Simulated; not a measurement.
# RuCl (sextet): PBE, revPBE, r2SCAN, PBE0, B3LYP, wB97M-V over vertical spin and charge gaps, def2-SVP

How well do these functionals follow the top wave-function level for RuCl (sextet) over vertical spin and charge gaps?

Program: an electronic-structure code, Gaussian basis. Level of theory: def2-SVP, all electrons in the functionals. These are calculated values, not measurements.

Plan: PBE, revPBE, r2SCAN, PBE0, B3LYP, wB97M-V, at charge 0, sextet; charge 0, quartet; charge 0, octet; charge 1, quintet; charge 1, septet (not every functional at every point).

14 further runs of the same task are left out: 4 that didn't finish, 10 set aside as unsound or not needed. Runs told in other sessions of the task aren't counted.

## Step 1: What is computed

The geometry is a PBE0/def2-TZVP stationary point (not a proven minimum). No spin-orbit coupling is included. Elements past krypton take def2 core potentials.

2 atoms, charge 0, spin multiplicity 6.

Atoms are counted from 1 here; the program's logs count them from 0.

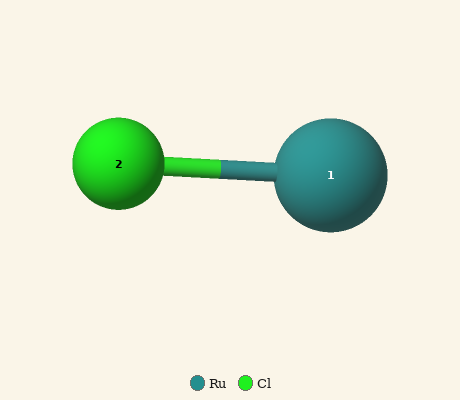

The structure; ruthenium teal, chlorine green; atoms are numbered from 1 in the order of the file.

No dispersion term is added; wB97M-V holds VV10 nonlocal correlation. B3LYP takes the VWN-RPA correlation.

The geometry shown and the zero of energy belong to the point charge 0, sextet. The yardstick, UCCSD(T), and other wave-function levels (R restricted, U unrestricted, valence and pair active spaces) come from earlier runs.

## Step 2: PBE, charge 0, sextet

Contents of in.yaml:

```yaml
crystal:
  periodic: [false, false, false]
  atoms:
    - {symbol: Ru, position_ang: [0.000000, 0.000000, 0.000000]}
    - {symbol: Cl, position_ang: [0.000000, 0.000000, 2.280400]}
basis:
  gaussian: {orbitals: def2-SVP}
magnetization: {spin_polarized: true, initial_magnetization: 5}
hamiltonian: {xc: {name: PBE}}
output: {orbitals: {seedname: orbitals}}
```

Launch:

```console
$ dft run in.yaml --threads 1 --pin off --events-out ev --progress --plain --max-ram 2393MiB
```

Output (excerpt; [...] marks lines left out):

```text
Functional definition: PBE
  name "PBE"
  cite "Perdew, Burke & Ernzerhof, Phys. Rev. Lett. 77, 3865 (1996) doi:10.1103/PhysRevLett.77.3865"
  parent pbe
[...]
494 factors; their error is unknown
[...]
mean field -15094.30882675 eV, -554.7056180930 hartree, gradient 5.4e-6 eV, S^2 8.751328; 9 other end points of the search recorded, 0 dependent functions left out
reference -15094.30886266 eV, -554.7056194129 hartree; 19, 14 occupied and 30, 35 virtual orbitals, 494 factors
Total energy: -15094.30886266 eV, -554.7056194129 hartree
```

It took 8.5 s on 1 thread of Arm Neoverse V2, shared host.

From the report: ⟨S²⟩ of the determinant 8.751 (pure sextet: 8.75).

## Step 3: PBE, charge 0, quartet

in.yaml, as its differences from that of step 2:

```diff
@@ -7,3 +7,3 @@
   gaussian: {orbitals: def2-SVP}
-magnetization: {spin_polarized: true, initial_magnetization: 5}
+magnetization: {spin_polarized: true, initial_magnetization: 3}
 hamiltonian: {xc: {name: PBE}}
```

Same command.

Output (excerpt; [...] marks lines left out):

```text
Functional definition: PBE
  name "PBE"
  cite "Perdew, Burke & Ernzerhof, Phys. Rev. Lett. 77, 3865 (1996) doi:10.1103/PhysRevLett.77.3865"
  parent pbe
[...]
494 factors; their error is unknown
[...]
mean field -15094.90238889 eV, -554.7274310992 hartree, gradient 1.6e-6 eV, S^2 3.756701; 15 other end points of the search recorded, 0 dependent functions left out
reference -15094.90242489 eV, -554.7274324223 hartree; 18, 15 occupied and 31, 34 virtual orbitals, 494 factors
Total energy: -15094.90242489 eV, -554.7274324223 hartree
```

Run time: 69 s. Hardware: 1 thread of Arm Neoverse V2, shared host.

From the report: ⟨S²⟩ of the determinant 3.757 (pure quartet: 3.75).

From charge 0, sextet: -13.7 kcal/mol.

## Step 4: PBE, charge 0, octet

in.yaml, as its differences from that of step 3:

```diff
@@ -7,3 +7,3 @@
   gaussian: {orbitals: def2-SVP}
-magnetization: {spin_polarized: true, initial_magnetization: 3}
+magnetization: {spin_polarized: true, initial_magnetization: 7}
 hamiltonian: {xc: {name: PBE}}
```

The command is unchanged.

Output (excerpt; [...] marks lines left out):

```text
Functional definition: PBE
  name "PBE"
  cite "Perdew, Burke & Ernzerhof, Phys. Rev. Lett. 77, 3865 (1996) doi:10.1103/PhysRevLett.77.3865"
  parent pbe
[...]
494 factors; their error is unknown
[...]
mean field -15089.39596900 eV, -554.5250739006 hartree, gradient 5.2e-5 eV, S^2 15.751316; 9 other end points of the search recorded, 0 dependent functions left out
reference -15089.39600478 eV, -554.5250752157 hartree; 20, 13 occupied and 29, 36 virtual orbitals, 494 factors
Total energy: -15089.39600478 eV, -554.5250752157 hartree
```

It took 7 s on 1 thread of Arm Neoverse V2, shared host.

From the report: ⟨S²⟩ of the determinant 15.751 (pure octet: 15.75).

From charge 0, sextet: +113.3 kcal/mol.

## Step 5: PBE, charge 1, quintet

in.yaml, as its differences from that of step 4:

```diff
@@ -7,3 +7,4 @@
   gaussian: {orbitals: def2-SVP}
-magnetization: {spin_polarized: true, initial_magnetization: 7}
+total_charge: 1
+magnetization: {spin_polarized: true, initial_magnetization: 4}
 hamiltonian: {xc: {name: PBE}}
```

Launched as before.

Output (excerpt; [...] marks lines left out):

```text
Functional definition: PBE
  name "PBE"
  cite "Perdew, Burke & Ernzerhof, Phys. Rev. Lett. 77, 3865 (1996) doi:10.1103/PhysRevLett.77.3865"
  parent pbe
[...]
494 factors; their error is unknown
[...]
mean field -15086.92207757 eV, -554.4341600675 hartree, gradient 9.8e-6 eV, S^2 6.004459; 9 other end points of the search recorded, 0 dependent functions left out
reference -15086.92212144 eV, -554.4341616798 hartree; 18, 14 occupied and 31, 35 virtual orbitals, 494 factors
Total energy: -15086.92212144 eV, -554.4341616798 hartree
```

Wall time 7 s (1 thread of Arm Neoverse V2, shared host).

From the report: ⟨S²⟩ of the determinant 6.004 (pure quintet: 6.00).

From charge 0, sextet: +170.3 kcal/mol.

## Step 6: PBE, charge 1, septet

in.yaml, as its differences from that of step 5:

```diff
@@ -8,3 +8,3 @@
 total_charge: 1
-magnetization: {spin_polarized: true, initial_magnetization: 4}
+magnetization: {spin_polarized: true, initial_magnetization: 6}
 hamiltonian: {xc: {name: PBE}}
```

Launched as before.

Output (excerpt; [...] marks lines left out):

```text
Functional definition: PBE
  name "PBE"
  cite "Perdew, Burke & Ernzerhof, Phys. Rev. Lett. 77, 3865 (1996) doi:10.1103/PhysRevLett.77.3865"
  parent pbe
[...]
494 factors; their error is unknown
[...]
mean field -15084.59910846 eV, -554.3487925273 hartree, gradient 5.4e-5 eV, S^2 12.001636; 6 other end points of the search recorded, 0 dependent functions left out
reference -15084.59914690 eV, -554.3487939399 hartree; 19, 13 occupied and 30, 36 virtual orbitals, 494 factors
Total energy: -15084.59914690 eV, -554.3487939399 hartree
```

Wall time 4 s (1 thread of Arm Neoverse V2, shared host).

From the report: ⟨S²⟩ of the determinant 12.002 (pure septet: 12.00).

From charge 0, sextet: +223.9 kcal/mol.

## Step 7: revPBE, charge 0, sextet

Contents of in.yaml:

```yaml
crystal:
  periodic: [false, false, false]
  atoms:
    - {symbol: Ru, position_ang: [0.000000, 0.000000, 0.000000]}
    - {symbol: Cl, position_ang: [0.000000, 0.000000, 2.280400]}
basis:
  gaussian: {orbitals: def2-SVP}
magnetization: {spin_polarized: true, initial_magnetization: 5}
hamiltonian: {xc: {name: revPBE}}
```

Launched as before.

Output (excerpt; [...] marks lines left out):

```text
Functional definition: revPBE
  name "revPBE"
  cite "Zhang & Yang, Phys. Rev. Lett. 80, 890 (1998) doi:10.1103/PhysRevLett.80.890"
  cite "Perdew, Burke & Ernzerhof, Phys. Rev. Lett. 77, 3865 (1996) doi:10.1103/PhysRevLett.77.3865"
[...]
494 factors; their error is unknown
[...]
mean field -15098.24815289 eV, -554.8503856585 hartree, gradient 4.3e-6 eV, S^2 8.751354; 9 other end points of the search recorded, 0 dependent functions left out
reference -15098.24819751 eV, -554.8503872983 hartree; 19, 14 occupied and 30, 35 virtual orbitals, 494 factors
Total energy: -15098.24819751 eV, -554.8503872983 hartree
```

It took 6.5 s on 1 thread of Arm Neoverse V2, shared host.

From the report: ⟨S²⟩ of the determinant 8.751 (pure sextet: 8.75).

## Step 8: revPBE, charge 0, quartet

in.yaml, as its differences from that of step 7:

```diff
@@ -7,3 +7,3 @@
   gaussian: {orbitals: def2-SVP}
-magnetization: {spin_polarized: true, initial_magnetization: 5}
+magnetization: {spin_polarized: true, initial_magnetization: 3}
 hamiltonian: {xc: {name: revPBE}}
```

Launched as before.

Output (excerpt; [...] marks lines left out):

```text
Functional definition: revPBE
  name "revPBE"
  cite "Zhang & Yang, Phys. Rev. Lett. 80, 890 (1998) doi:10.1103/PhysRevLett.80.890"
  cite "Perdew, Burke & Ernzerhof, Phys. Rev. Lett. 77, 3865 (1996) doi:10.1103/PhysRevLett.77.3865"
[...]
494 factors; their error is unknown
[...]
mean field -15098.85336633 eV, -554.8726268422 hartree, gradient 1.2e-6 eV, S^2 3.756781; 12 other end points of the search recorded, 0 dependent functions left out
reference -15098.85340989 eV, -554.8726284429 hartree; 18, 15 occupied and 31, 34 virtual orbitals, 494 factors
Total energy: -15098.85340989 eV, -554.8726284429 hartree
```

It took 27 s on 1 thread of Arm Neoverse V2, shared host.

From the report: ⟨S²⟩ of the determinant 3.757 (pure quartet: 3.75).

From charge 0, sextet: -14.0 kcal/mol.

## Step 9: r2SCAN, charge 0, sextet

in.yaml, as its differences from that of step 8:

```diff
@@ -7,3 +7,4 @@
   gaussian: {orbitals: def2-SVP}
-magnetization: {spin_polarized: true, initial_magnetization: 3}
-hamiltonian: {xc: {name: revPBE}}
+magnetization: {spin_polarized: true, initial_magnetization: 5}
+hamiltonian: {xc: {name: r2SCAN}}
+output: {forces: true}
```

The command is unchanged.

Output (excerpt; [...] marks lines left out):

```text
Functional definition: r2SCAN
  name "r2SCAN"
  cite "Furness, Kaplan, Ning, Perdew & Sun, J. Phys. Chem. Lett. 11, 8208 (2020) doi:10.1021/acs.jpclett.0c02405"
  cite "Furness, Kaplan, Ning, Perdew & Sun, J. Phys. Chem. Lett. 11, 9248 (2020) doi:10.1021/acs.jpclett.0c03077"
  parent r2scan
[...]
494 factors; their error is unknown
[...]
mean field -15099.47228713 eV, -554.8953717622 hartree, gradient 3.8e-6 eV, S^2 8.752388; 8 other end points of the search recorded, 0 dependent functions left out
[...]
reference -15099.47230907 eV, -554.8953725683 hartree; 19, 14 occupied and 30, 35 virtual orbitals, 494 factors
Total energy: -15099.47230907 eV, -554.8953725683 hartree
Atom 0 at     0.000000     0.000000     0.000000 Å, force    -0.000000     0.000000    -0.417377 eV/Å
Atom 1 at     0.000000     0.000000     2.280400 Å, force     0.000000    -0.000000     0.417377 eV/Å
Dipole moment:     0.000000    -0.000000    -0.216504 e Å
```

Wall time 16 s (1 thread of Arm Neoverse V2, shared host).

From the report: ⟨S²⟩ of the determinant 8.752 (pure sextet: 8.75).

## Step 10: r2SCAN, charge 0, quartet

in.yaml, as its differences from that of step 9:

```diff
@@ -7,4 +7,3 @@
   gaussian: {orbitals: def2-SVP}
-magnetization: {spin_polarized: true, initial_magnetization: 5}
+magnetization: {spin_polarized: true, initial_magnetization: 3}
 hamiltonian: {xc: {name: r2SCAN}}
-output: {forces: true}
```

Launched as before.

Output (excerpt; [...] marks lines left out):

```text
Functional definition: r2SCAN
  name "r2SCAN"
  cite "Furness, Kaplan, Ning, Perdew & Sun, J. Phys. Chem. Lett. 11, 8208 (2020) doi:10.1021/acs.jpclett.0c02405"
  cite "Furness, Kaplan, Ning, Perdew & Sun, J. Phys. Chem. Lett. 11, 9248 (2020) doi:10.1021/acs.jpclett.0c03077"
  parent r2scan
[...]
494 factors; their error is unknown
[...]
mean field -15099.79873027 eV, -554.9073683261 hartree, gradient 1.7e-6 eV, S^2 3.768738; 12 other end points of the search recorded, 0 dependent functions left out
reference -15099.79875111 eV, -554.9073690923 hartree; 18, 15 occupied and 31, 34 virtual orbitals, 494 factors
Total energy: -15099.79875111 eV, -554.9073690923 hartree
```

It took 97 s on 1 thread of Arm Neoverse V2, shared host.

From the report: ⟨S²⟩ of the determinant 3.769 (pure quartet: 3.75).

From charge 0, sextet: -7.5 kcal/mol.

## Step 11: r2SCAN, charge 0, octet

in.yaml, as its differences from that of step 10:

```diff
@@ -7,3 +7,4 @@
   gaussian: {orbitals: def2-SVP}
-magnetization: {spin_polarized: true, initial_magnetization: 3}
+magnetization: {spin_polarized: true, initial_magnetization: 7}
 hamiltonian: {xc: {name: r2SCAN}}
+output: {forces: true}
```

Same command.

Output (excerpt; [...] marks lines left out):

```text
Functional definition: r2SCAN
  name "r2SCAN"
  cite "Furness, Kaplan, Ning, Perdew & Sun, J. Phys. Chem. Lett. 11, 8208 (2020) doi:10.1021/acs.jpclett.0c02405"
  cite "Furness, Kaplan, Ning, Perdew & Sun, J. Phys. Chem. Lett. 11, 9248 (2020) doi:10.1021/acs.jpclett.0c03077"
  parent r2scan
[...]
494 factors; their error is unknown
[...]
mean field -15094.78859488 eV, -554.7232492465 hartree, gradient 1.8e-5 eV, S^2 15.752897; 6 other end points of the search recorded, 0 dependent functions left out
[...]
reference -15094.78861671 eV, -554.7232500490 hartree; 20, 13 occupied and 29, 36 virtual orbitals, 494 factors
Total energy: -15094.78861671 eV, -554.7232500490 hartree
Atom 0 at     0.000000     0.000000     0.000000 Å, force    -0.000000     0.000000    -0.559115 eV/Å
Atom 1 at     0.000000     0.000000     2.280400 Å, force     0.000000    -0.000000     0.559115 eV/Å
Dipole moment:     0.000000    -0.000000     0.129230 e Å
```

Wall time 26 s (1 thread of Arm Neoverse V2, shared host).

From the report: ⟨S²⟩ of the determinant 15.753 (pure octet: 15.75).

From charge 0, sextet: +108.0 kcal/mol.

## Step 12: r2SCAN, charge 1, quintet

in.yaml, as its differences from that of step 11:

```diff
@@ -7,3 +7,4 @@
   gaussian: {orbitals: def2-SVP}
-magnetization: {spin_polarized: true, initial_magnetization: 7}
+total_charge: 1
+magnetization: {spin_polarized: true, initial_magnetization: 4}
 hamiltonian: {xc: {name: r2SCAN}}
```

Launched as before.

Output (excerpt; [...] marks lines left out):

```text
Functional definition: r2SCAN
  name "r2SCAN"
  cite "Furness, Kaplan, Ning, Perdew & Sun, J. Phys. Chem. Lett. 11, 8208 (2020) doi:10.1021/acs.jpclett.0c02405"
  cite "Furness, Kaplan, Ning, Perdew & Sun, J. Phys. Chem. Lett. 11, 9248 (2020) doi:10.1021/acs.jpclett.0c03077"
  parent r2scan
[...]
494 factors; their error is unknown
[...]
mean field -15091.82363699 eV, -554.6142890540 hartree, gradient 1.4e-5 eV, S^2 6.007530; 10 other end points of the search recorded, 0 dependent functions left out
[...]
reference -15091.82365861 eV, -554.6142898486 hartree; 18, 14 occupied and 31, 35 virtual orbitals, 494 factors
Total energy: -15091.82365861 eV, -554.6142898486 hartree
Atom 0 at     0.000000     0.000000     0.000000 Å, force    -0.000000     0.000000     1.516592 eV/Å
Atom 1 at     0.000000     0.000000     2.280400 Å, force     0.000000    -0.000000    -1.516592 eV/Å
Dipole moment:     0.000000    -0.000000    -0.870346 e Å
```

Run time: 18 s. Hardware: 1 thread of Arm Neoverse V2, shared host.

From the report: ⟨S²⟩ of the determinant 6.008 (pure quintet: 6.00).

From charge 0, sextet: +176.4 kcal/mol.

## Step 13: r2SCAN, charge 1, septet

in.yaml, as its differences from that of step 12:

```diff
@@ -8,4 +8,3 @@
 total_charge: 1
-magnetization: {spin_polarized: true, initial_magnetization: 4}
+magnetization: {spin_polarized: true, initial_magnetization: 6}
 hamiltonian: {xc: {name: r2SCAN}}
-output: {forces: true}
```

Launched as before.

Output (excerpt; [...] marks lines left out):

```text
Functional definition: r2SCAN
  name "r2SCAN"
  cite "Furness, Kaplan, Ning, Perdew & Sun, J. Phys. Chem. Lett. 11, 8208 (2020) doi:10.1021/acs.jpclett.0c02405"
  cite "Furness, Kaplan, Ning, Perdew & Sun, J. Phys. Chem. Lett. 11, 9248 (2020) doi:10.1021/acs.jpclett.0c03077"
  parent r2scan
[...]
494 factors; their error is unknown
[...]
mean field -15089.81625921 eV, -554.5405192811 hartree, gradient 1.7e-5 eV, S^2 12.004029; 0 other end points of the search recorded, 0 dependent functions left out
reference -15089.81627834 eV, -554.5405199842 hartree; 19, 13 occupied and 30, 36 virtual orbitals, 494 factors
Total energy: -15089.81627834 eV, -554.5405199842 hartree
```

Wall time 3.3 s (1 thread of Arm Neoverse V2, shared host).

From the report: ⟨S²⟩ of the determinant 12.004 (pure septet: 12.00).

From charge 0, sextet: +222.7 kcal/mol.

(Continued in part 2 of 3.)
